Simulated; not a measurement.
# Cr5B3: one candidate structure

Aim: relax Cr5B3 from this start, structure reported for this formula (I4/mcm, No. 140), and see where it ends.

Computed with an electronic-structure code (DFT PBE, scalar-relativistic, plane waves, PAW, unless a step's input says otherwise).

## (1) The starting structure

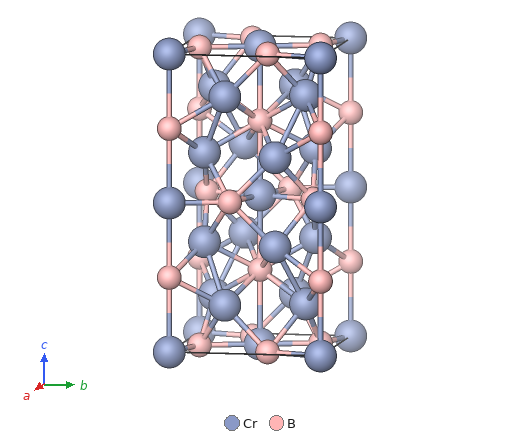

Start, viewed slightly off an axis; chromium light blue, boron pink. Atoms on the faces are drawn again on the opposite ones. The cell drawn here is the conventional one.

Coordinates:

```cif
data_structure
_symmetry_space_group_name_H-M 'P 1'
_symmetry_Int_Tables_number 1
_cell_length_a 6.5733
_cell_length_b 6.5733
_cell_length_c 6.5733
_cell_angle_alpha 130.921
_cell_angle_beta 130.921
_cell_angle_gamma 71.938
_cell_volume 158.60
loop_
_atom_site_label
_atom_site_type_symbol
_atom_site_fract_x
_atom_site_fract_y
_atom_site_fract_z
_atom_site_occupancy
Cr1 Cr 0.81600 0.31600 0.83200 1
Cr2 Cr 0.31600 0.48400 0.50000 1
Cr3 Cr 0.48400 0.98400 0.16800 1
Cr4 Cr 0.98400 0.81600 0.50000 1
Cr5 Cr 0.68400 0.51600 0.50000 1
Cr6 Cr 0.18400 0.68400 0.16800 1
Cr7 Cr 0.01600 0.18400 0.50000 1
Cr8 Cr 0.51600 0.01600 0.83200 1
Cr9 Cr 0.00000 0.00000 0.00000 1
Cr10 Cr 0.50000 0.50000 0.00000 1
B1 B 0.25000 0.25000 0.00000 1
B2 B 0.75000 0.75000 0.00000 1
B3 B 0.12500 0.62500 0.75000 1
B4 B 0.62500 0.87500 0.50000 1
B5 B 0.87500 0.37500 0.25000 1
B6 B 0.37500 0.12500 0.50000 1
```

## (2) Quick check of gap, pressure and forces

File input.yaml:

```yaml
crystal:
  lattice:
    - [-2.73, 2.73, 5.32]
    - [2.73, -2.73, 5.32]
    - [2.73, 2.73, -5.32]
  atoms:
    - { symbol: Cr, position: [0.816, 0.316, 0.832], spin: 3.0 }
    - { symbol: Cr, position: [0.316, 0.484, 0.5], spin: 3.0 }
    - { symbol: Cr, position: [0.484, 0.984, 0.168], spin: 3.0 }
    - { symbol: Cr, position: [0.984, 0.816, 0.5], spin: 3.0 }
    - { symbol: Cr, position: [0.684, 0.516, 0.5], spin: 3.0 }
    - { symbol: Cr, position: [0.184, 0.684, 0.168], spin: 3.0 }
    - { symbol: Cr, position: [0.016, 0.184, 0.5], spin: 3.0 }
    - { symbol: Cr, position: [0.516, 0.016, 0.832], spin: 3.0 }
    - { symbol: Cr, position: [0.0, 0.0, 0.0], spin: 3.0 }
    - { symbol: Cr, position: [0.5, 0.5, 0.0], spin: 3.0 }
    - { symbol: B, position: [0.25, 0.25, 0.0] }
    - { symbol: B, position: [0.75, 0.75, 0.0] }
    - { symbol: B, position: [0.125, 0.625, 0.75] }
    - { symbol: B, position: [0.625, 0.875, 0.5] }
    - { symbol: B, position: [0.875, 0.375, 0.25] }
    - { symbol: B, position: [0.375, 0.125, 0.5] }
basis:
  ecutwfc: 420
kpoints:
  mp_grid: { grid: [6, 6, 6] }
hamiltonian:
  xc: pbe
scf:
  occupations: { method: gaussian, width: 0.1 }
  lower_state_search: "off"
output:
  forces: true
  stress: true
  eigenvalues: true
  populations: true
magnetization:
  spin_polarized: true
```

The run is started by

```
$ dft run input.yaml --threads 4 --pin off --max-ram 10240MiB --backend cpu --events-out ev --progress --plain --runs-dir out
```

The program printed (excerpt; [...] marks lines left out):

```text
[...]
SCF converged after 21 iterations
Magnetization: -0.0000 μB (79.0000 up, 79.0000 down)
Absolute magnetization: 0.0000 μB (∫|ρ↑−ρ↓|, with the PAW one-centre terms)
Spin contamination: 0.0000 ħ² per cell (⟨S²⟩ above its minimum at these occupations)
[...]
Free energy (F): -34718.468009 eV
[...]
E sigma→0 (E₀):  -34718.428578 eV
Entropy (-TS):   -0.078862 eV (-4.929 meV/atom)
Fermi energy:    16.885724 eV
[...]
--- Forces (eV/Å), atoms counted from 1 ---
  atom   1  Cr     0.20315082     0.20315082    -0.57167813
  atom   2  Cr    -0.20315082     0.20315082    -0.57167813
  atom   3  Cr    -0.20315082    -0.20315082    -0.57167813
  atom   4  Cr     0.20315082    -0.20315082    -0.57167813
  atom   5  Cr     0.20315082    -0.20315082     0.57167813
  atom   6  Cr    -0.20315082    -0.20315082     0.57167813
  atom   7  Cr    -0.20315082     0.20315082     0.57167813
  atom   8  Cr     0.20315082     0.20315082     0.57167813
[...]
--- Stress (GPa, compression-positive) ---
      -14.887962       0.000000      -0.000000
        0.000000     -14.887962       0.000000
       -0.000000      -0.000000     -28.093228
  P = ⅓ Tr σ = -19.2897 GPa (-192.897 kbar)
--- Band table (eV; the first three rows and the last of 60) ---
[...]
--- Löwdin populations: 16 sites ---
  site symbol       q [e]    m [muB]
     0     Cr     13.5219    -0.0000
     1     Cr     13.5219    -0.0000
     2     Cr     13.5219    -0.0000
     3     Cr     13.5219    -0.0000
     4     Cr     13.5219    -0.0000
     5     Cr     13.5219    -0.0000
     6     Cr     13.5219    -0.0000
     7     Cr     13.5219    -0.0000
     8     Cr     13.4781    -0.0000
     9     Cr     13.4781    -0.0000
    10      B      3.7734     0.0000
    11      B      3.7734     0.0000
    12      B      3.6699     0.0000
    13      B      3.6699     0.0000
    14      B      3.6699     0.0000
    15      B      3.6699     0.0000
  spilling = 0.004067 (of n_electrons = 158.000000)
```

Wall time 63 s (4 threads of Intel Xeon Platinum 8259CL at 2.50GHz (Skylake/Cascade Lake), shared host); peak memory 1.3 GiB.

Site by site:

| atom | Löwdin electrons |
| --- | --- |
| Cr1 | 13.52 |
| Cr2 | 13.52 |
| Cr3 | 13.52 |
| Cr4 | 13.52 |
| Cr5 | 13.52 |
| Cr6 | 13.52 |
| Cr7 | 13.52 |
| Cr8 | 13.52 |
| Cr9 | 13.48 |
| Cr10 | 13.48 |
| B11 | 3.77 |
| B12 | 3.77 |
| B13 | 3.67 |
| B14 | 3.67 |
| B15 | 3.67 |
| B16 | 3.67 |

The Löwdin counts miss 0.64 of the 158 electrons, which the atomic orbitals do not span, so they are no charges.

The probe gives pressure -19.3 GPa, largest force 0.64 eV/Å, gap on this mesh none (metal). Stress or forces are large, so a loose relaxation on a coarse mesh comes first.

## (3) Rough relaxation on the coarse mesh

File input.yaml:

```yaml
crystal:
  lattice:
    - [-2.73, 2.73, 5.32]
    - [2.73, -2.73, 5.32]
    - [2.73, 2.73, -5.32]
  atoms:
    - { symbol: Cr, position: [0.816, 0.316, 0.832] }
    - { symbol: Cr, position: [0.316, 0.484, 0.5] }
    - { symbol: Cr, position: [0.484, 0.984, 0.168] }
    - { symbol: Cr, position: [0.984, 0.816, 0.5] }
    - { symbol: Cr, position: [0.684, 0.516, 0.5] }
    - { symbol: Cr, position: [0.184, 0.684, 0.168] }
    - { symbol: Cr, position: [0.016, 0.184, 0.5] }
    - { symbol: Cr, position: [0.516, 0.016, 0.832] }
    - { symbol: Cr, position: [0.0, 0.0, 0.0] }
    - { symbol: Cr, position: [0.5, 0.5, 0.0] }
    - { symbol: B, position: [0.25, 0.25, 0.0] }
    - { symbol: B, position: [0.75, 0.75, 0.0] }
    - { symbol: B, position: [0.125, 0.625, 0.75] }
    - { symbol: B, position: [0.625, 0.875, 0.5] }
    - { symbol: B, position: [0.875, 0.375, 0.25] }
    - { symbol: B, position: [0.375, 0.125, 0.5] }
basis:
  ecutwfc: 420
kpoints:
  mp_grid: { grid: [4, 4, 4] }
hamiltonian:
  xc: pbe
scf:
  occupations: { method: gaussian, width: 0.1 }
  lower_state_search: "off"
output:
  forces: true
  stress: true
  eigenvalues: true
relax:
  adjacent_minimum: "off"
  f_tol: 0.04
  max_steps: 70
  cell: { stress_tol: 0.4 }
```

The run is started by

```
$ dft run input.yaml --threads 4 --pin off --max-ram 10240MiB --backend cpu --events-out ev --progress --plain --runs-dir out
```

The program printed:

```text
Warning: RAYON_NUM_THREADS=4 ignored (pool sized by the plan → 4); use --threads N
Engine: dft, x86_64-unknown-linux-gnu
Pseudopotentials: kind: paw
Pseudopotential: Cr, paw, valence charge 14, recommended cutoff 420 eV (normal), Cr.paw
Pseudopotential: B, paw, valence charge 3, recommended cutoff 420 eV (normal), B.paw
Functional definition: PBE
  parameter kappa = 0.804
  parameter beta = 0.06672455060314922
  exchange = pbe_x(kappa = kappa, mu = beta*pi^2/3)
  correlation = pbe_c(beta = beta)
Crystal: 16 atoms, lattice volume = 158.598 Å³
Basis set: ecut = 420 eV, 3041 PW (Γ), exchange–correlation on 90×90×90 points (8 copies of the dense FFT grid, shifted against one another)
Bands: 95, of which v1, the nominal top of the filled ones, is band 79 counted from 1 (78 counted from 0)
Symmetry: 16 space group operations
Space group: I4/mcm (ITA 140), of the structure as read, at distance tolerance 5.4e-5 Å
k-points: 13 of 64
Non-local potential: Cr, projectors of the file, l = 0: 3, l = 1: 2, l = 2: 3, l = 3: 1
Non-local potential: B, projectors of the file, l = 0: 2, l = 1: 2, l = 2: 1
PAW form: soft (Blöchl's): semilocal exchange-correlation on the pseudo side does not see the compensation charge
PAW one-centre angular grid: Cr, 590 points (default); XC on 64 Gauss nodes
PAW one-centre angular grid: B, 110 points (default); XC on 64 Gauss nodes
Initial density: superposition of atomic densities (neutral atoms: chi_scale 0, normalization atom), corrected by the library's trained network
Initial wavefunctions: pseudopotential atomic-orbital guess
Functional: x = pbe(κ = 0.804, μ = 0.2195149727645171), c = pbe(β = 0.06672455060314922)
SCF iter   1: F=—  HF=-34718.427900 eV  |F-HF|=—  |Δ(HF+E_count)|=         —  Δρ=1.23e-2  dr2=3.59e-1  ethr=1.77e-3  ⟨swp⟩=5.8  Hψ=4184  notcnv=0
preconditioner: auto → Kerker (q_TF=auto, 2.727 Å⁻¹)  [metal: Δε(μ)=0.021 eV  Ē_g=4.224 eV  σ=0.100 eV  W_gap=0.12  n_scr=60 (ndim 8)  ℏωp=26.0 eV  f_vac=0.000  D(μ)=19.87/eV (n_scr^D=272)]
SCF iter   2: F=—  HF=-34718.416007 eV  |F-HF|=—  |Δ(HF+E_count)|=   1.19e-2  Δρ=4.15e-3  dr2=4.70e-2  ethr=2.27e-4  ⟨swp⟩=1.1  Hψ=1431  notcnv=0
SCF iter   3: F=—  HF=-34718.414129 eV  |F-HF|=—  |Δ(HF+E_count)|=   1.88e-3  Δρ=8.84e-4  dr2=1.98e-3  ethr=2.97e-5  ⟨swp⟩=1.7  Hψ=1244  notcnv=0
SCF iter   4: F=—  HF=-34718.413968 eV  |F-HF|=—  |Δ(HF+E_count)|=   1.60e-4  Δρ=4.25e-4  dr2=2.92e-4  ethr=1.25e-6  ⟨swp⟩=2.0  Hψ=1662  notcnv=0
SCF iter   5: F=—  HF=-34718.413908 eV  |F-HF|=—  |Δ(HF+E_count)|=   6.06e-5  Δρ=1.41e-4  dr2=3.81e-5  ethr=1.85e-7  ⟨swp⟩=2.0  Hψ=1692  notcnv=0
SCF iter   6: F=—  HF=-34718.414131 eV  |F-HF|=—  |Δ(HF+E_count)|=   2.23e-4  Δρ=3.37e-5  dr2=1.78e-6  ethr=2.41e-8  ⟨swp⟩=2.0  Hψ=1556  notcnv=0
SCF iter   7: F=—  HF=-34718.414131 eV  |F-HF|=—  |Δ(HF+E_count)|=   1.42e-7  Δρ=1.36e-5  dr2=3.37e-7  ethr=1.12e-9  ⟨swp⟩=2.0  Hψ=1533  notcnv=0
SCF iter   8: F=-34718.414131 eV  HF=-34718.414131 eV  |F-HF|=1.55e-8  |Δ(HF+E_count)|=   4.33e-8  Δρ=3.26e-6  dr2=2.10e-8  ethr=6.33e-11  ⟨swp⟩=7.8  Hψ=3868  notcnv=0
SCF 1 converged in 8 iterations: F = -34718.414131 eV  dr2 = 2.10e-8
relax step   1: F+E_penalty+E_count = -34718.41413082 eV  Δ(F+E_penalty+E_count) = +0.000e0 eV  max|allowed force component| = 5.463e-1 eV/Å  Δτ_max = 0.0000 Å  P = -19.165 GPa  Ω = 158.598 Å³  (8 SCF iters, dr2 threshold 1.00e-7 eV, accepted)
[... 14 lines left out ...]
relax step   2: F+E_penalty+E_count = -34719.51836383 eV  Δ(F+E_penalty+E_count) = -1.104e0 eV  max|allowed force component| = 6.053e-1 eV/Å  Δτ_max = 0.0152 Å  P = -4.270 GPa  Ω = 148.843 Å³  energy of the carried Pulay correction = +8.542e-3 eV  (7 SCF iters, dr2 threshold 1.60e-6 eV, accepted)
[... 13 lines left out ...]
relax step   3: F+E_penalty+E_count = -34719.71427095 eV  Δ(F+E_penalty+E_count) = -1.959e-1 eV  max|allowed force component| = 1.426e-1 eV/Å  Δτ_max = 0.0429 Å  P = +3.026 GPa  Ω = 145.403 Å³  energy of the carried Pulay correction = +1.169e-2 eV  (7 SCF iters, dr2 threshold 1.60e-6 eV, accepted)
[... 11 lines left out ...]
relax step   4: F+E_penalty+E_count = -34719.74432249 eV  Δ(F+E_penalty+E_count) = -3.005e-2 eV  max|allowed force component| = 5.793e-2 eV/Å  Δτ_max = 0.0206 Å  P = +0.775 GPa  Ω = 146.667 Å³  energy of the carried Pulay correction = +1.052e-2 eV  (6 SCF iters, dr2 threshold 1.60e-6 eV, accepted)
[... 11 lines left out ...]
relax step   5: F+E_penalty+E_count = -34719.75251347 eV  Δ(F+E_penalty+E_count) = -8.191e-3 eV  max|allowed force component| = 2.245e-2 eV/Å  Δτ_max = 0.0074 Å  P = -0.155 GPa  Ω = 147.030 Å³  energy of the carried Pulay correction = +1.019e-2 eV  (6 SCF iters, dr2 threshold 1.60e-6 eV, accepted)
[... 11 lines left out ...]
relax step   6: F+E_penalty+E_count = -34719.74384725 eV  Δ(F+E_penalty+E_count) = +8.666e-3 eV  max|allowed force component| = 2.189e-2 eV/Å  Δτ_max = 0.0000 Å  P = -0.159 GPa  Ω = 147.030 Å³  stress off target by 1.65e-1 GPa  SCF on the basis re-selected at this cell (its energy is not comparable with the rows above)  (6 SCF iters)
basis re-selected at this cell: Δ(F+E_penalty+E_count) = +8.666e-3 eV, ΔP = -0.004 GPa vs the last step (what re-selecting the basis moved, of the pressure what is left beyond the Pulay correction that the steps carried, after the strain that the cell walked since its last selection, with what the two solves' SCF thresholds leave and, on support functions, any second-order correction that the steps lacked; it is no measure of the basis error at this ecutwfc). This SCF's stress stands 1.65e-1 GPa from its target on what of the cell is left free (relax.cell.stress_tol is 4.00e-1 GPa) and its largest allowed force component is 2.19e-2 eV/Å (relax.f_tol is 4.00e-2 eV/Å): within both
SCF converged after 6 iterations
Free energy (F): -34719.743847 eV
Harris-Foulkes:  -34719.743847 eV  (|F-HF|=8.00e-11)
Internal energy: -34719.668613 eV  (E = F + TS)
E sigma→0 (E₀):  -34719.706230 eV
Entropy (-TS):   -0.075235 eV (-4.702 meV/atom)
Fermi energy:    18.461328 eV
--- Per-component energies (eV) ---
  E_band       = -1409.063029
  E_kinetic    = 3736.621723
  E_local      = -12856.070327  (includes V_loc(G=0)·N_el)
  E_nonlocal   = 847.709454
  E_hartree    = 5646.685949
  E_xc         = -1603.182671
  E_vxc        = -2029.277606  (∫ρ·V_xc dr)
  E_paw        = -12416.216419  (= ΣΔE_a)
  E_vpaw       = -2401.422057  (= ΣTr[D̂ρ^β])
  E_aug_tail   = 0.003625  (compensation charges beyond the density's cutoff)
  E_ewald      = -18075.219946
  E_smearing   = -0.075235  (= −TS)
  E_closure    = 0.000000  (closes the sum)
  Σ components = -34719.743847   (vs F -34719.743847, Δ=0.00e0)
--- Forces (eV/Å), atoms counted from 1 ---
  atom   1  Cr    -0.00429950    -0.00429950    -0.02189007
  atom   2  Cr     0.00429950    -0.00429950    -0.02189007
  atom   3  Cr     0.00429950     0.00429950    -0.02189007
  atom   4  Cr    -0.00429950     0.00429950    -0.02189007
  atom   5  Cr    -0.00429950     0.00429950     0.02189007
  atom   6  Cr     0.00429950     0.00429950     0.02189007
  atom   7  Cr     0.00429950    -0.00429950     0.02189007
  atom   8  Cr    -0.00429950    -0.00429950     0.02189007
  atom   9  Cr     0.00000000    -0.00000000     0.00000000
  atom  10  Cr     0.00000000     0.00000000     0.00000000
  atom  11  B     -0.00000000    -0.00000000     0.00000000
  atom  12  B      0.00000000    -0.00000000     0.00000000
  atom  13  B     -0.00897334    -0.00897334     0.00000000
  atom  14  B      0.00897334    -0.00897334    -0.00000000
  atom  15  B      0.00897334     0.00897334     0.00000000
  atom  16  B     -0.00897334     0.00897334    -0.00000000
  max |Σ_I F_I| component: 1.39e-17 eV/Å
--- Stress (GPa, compression-positive) ---
       -0.165154       0.000000       0.000000
        0.000000      -0.165154       0.000000
        0.000000       0.000000      -0.146375
  P = ⅓ Tr σ = -0.1589 GPa (-1.589 kbar)
--- Band table (eV; the first three rows and the last of 13) ---
  k-point 0: bands = ["-53.5404", "-53.4282", "-53.4278", "-53.4278", "-53.4184", "-53.3929", "-53.3802", "-53.3735", "-53.3735", "-53.3599", "-25.1656", "-25.1221", "-25.1221", "-25.0992", "-25.0848", "-24.9943", "-24.9943", "-24.9675", "-24.9675", "-24.9661", "-24.9411", "-24.8186", "-24.8141", "-24.7724", "-24.7637", "-24.7637", "-24.7092", "-24.7004", "-24.6805", "-24.6488", "-24.6488", "-24.6231", "-24.6231", "-24.6067", "-24.5596", "-24.5596", "-24.5516", "-24.4961", "-24.4937", "-24.4937", "6.6410", "8.5458", "10.2148", "10.9717", "11.5687", "11.5687", "12.2417", "12.8878", "13.1926", "13.2169", "13.2169", "13.7099", "14.4262", "14.4262", "14.7459", "14.8458", "15.0044", "15.0044", "15.2589", "15.2589", "15.3010", "15.3519", "15.5531", "15.6116", "15.9096", "15.9096", "16.0926", "16.4725", "16.5276", "16.5276", "16.9474", "17.1362", "17.1610", "17.2282", "17.2708", "17.3870", "17.3870", "18.4307", "18.4307", "18.8785", "18.9461", "18.9461", "19.0312", "19.0312", "19.0366", "19.1322", "19.1869", "19.2599", "19.2621", "19.4417", "19.4417", "19.6371", "19.7882", "19.9883", "19.9883"]
[... 3 lines left out ...]
--- Relaxed structure (5 steps of the walk, 5 accepted, 1 SCFs on fresh bases) ---
  F+E_penalty+E_count = -34719.74384725 eV   max|allowed force component| = 2.189e-2 eV/Å   (the final SCF, on the basis selected at the relaxed cell)
  cell:  # Å, volume = 147.0299 Å³
    - [-2.7196574850284625, 2.7196574850284625, 4.969551702671948]
    - [2.7196574850284625, -2.7196574850284625, 4.969551702671948]
    - [2.7196574850284625, 2.7196574850284625, -4.969551702671948]
  atoms:
    - { symbol: Cr, position: [0.8178502543146026, 0.31785025431460273, 0.8438425597311183] }
    - { symbol: Cr, position: [0.3178502543146027, 0.4740076945834844, 0.5] }
    - { symbol: Cr, position: [0.4740076945834845, 0.9740076945834844, 0.15615744026888168] }
    - { symbol: Cr, position: [0.9740076945834845, 0.8178502543146028, 0.5] }
    - { symbol: Cr, position: [0.6821497456853974, 0.5259923054165156, 0.5] }
    - { symbol: Cr, position: [0.18214974568539735, 0.6821497456853974, 0.1561574402688817] }
    - { symbol: Cr, position: [0.02599230541651565, 0.18214974568539732, 0.5] }
    - { symbol: Cr, position: [0.5259923054165155, 0.02599230541651565, 0.8438425597311182] }
    - { symbol: Cr, position: [-3.2587988230975077e-19, -1.0745087320095023e-19, -3.7728647027883725e-19] }
    - { symbol: Cr, position: [0.5, 0.5, -3.7728647027883874e-19] }
    - { symbol: B, position: [0.25, 0.25, -3.7728647027883946e-19] }
    - { symbol: B, position: [0.7500000000000001, 0.7500000000000001, -3.772864702788397e-19] }
    - { symbol: B, position: [0.11765918669415297, 0.6176591866941529, 0.7353183733883059] }
    - { symbol: B, position: [0.617659186694153, 0.882340813305847, 0.5] }
    - { symbol: B, position: [0.882340813305847, 0.382340813305847, 0.26468162661169403] }
    - { symbol: B, position: [0.382340813305847, 0.11765918669415301, 0.5] }
```

Run time: 37 s. Hardware: 4 threads of Intel Xeon Platinum 8259CL at 2.50GHz (Skylake/Cascade Lake), shared host; peak memory 0.85 GiB.

Relaxation path:

| step | E - E(step 1) (eV/cell) | largest force component (eV/Å) | pressure (GPa) | volume (Å³) |
| --- | --- | --- | --- | --- |
| 1 | 0.0000 | 0.5463 | -19.16 | 158.60 |
| 2 | -1.1042 | 0.6053 | -4.27 | 148.84 |
| 3 | -1.3001 | 0.1426 | 3.03 | 145.40 |
| 4 | -1.3302 | 0.0579 | 0.78 | 146.67 |
| 5 | -1.3384 | 0.0225 | -0.15 | 147.03 |
| 6 | -1.3297 | 0.0219 | -0.16 | 147.03 |

Step 1 is the start. Step 6 repeats the geometry before it on a plane-wave basis chosen anew for that cell, so its energy need not be comparable with the rows above.

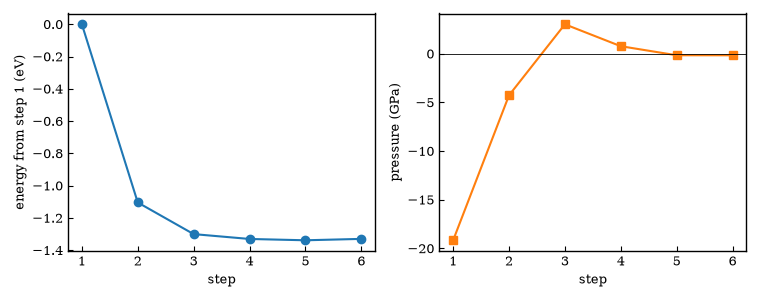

Energy and pressure along the relaxation.

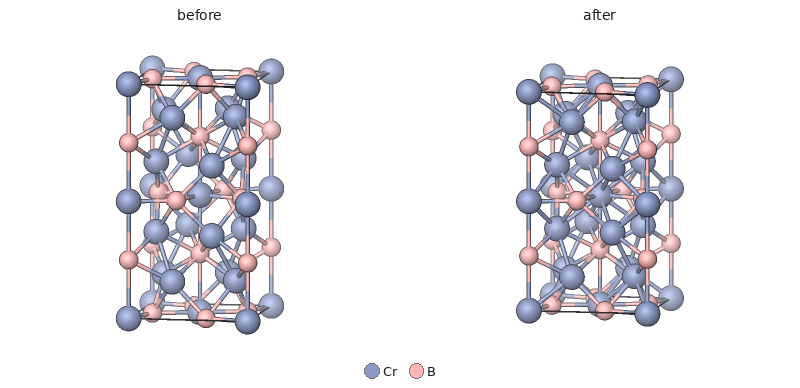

Before and after, at one scale.

Lengths and angles in the start's conventional setting:

|  | before | after | change |
| --- | --- | --- | --- |
| a (Å) | 5.460 | 5.439 | -0.4 % |
| b (Å) | 5.460 | 5.439 | -0.4 % |
| c (Å) | 10.640 | 9.939 | -6.6 % |
| volume (Å³/atom) | 9.91 | 9.19 | -7.3 % |
| shortest distance (Å) | 1.930 | 1.810 | -6.2 % |
| space group (0.01 Å) | I4/mcm | I4/mcm | same |

Forces and stress were held to the start's 16 operations: a distortion of lower symmetry was not tested.

(Part 1 of 2 ends here.)
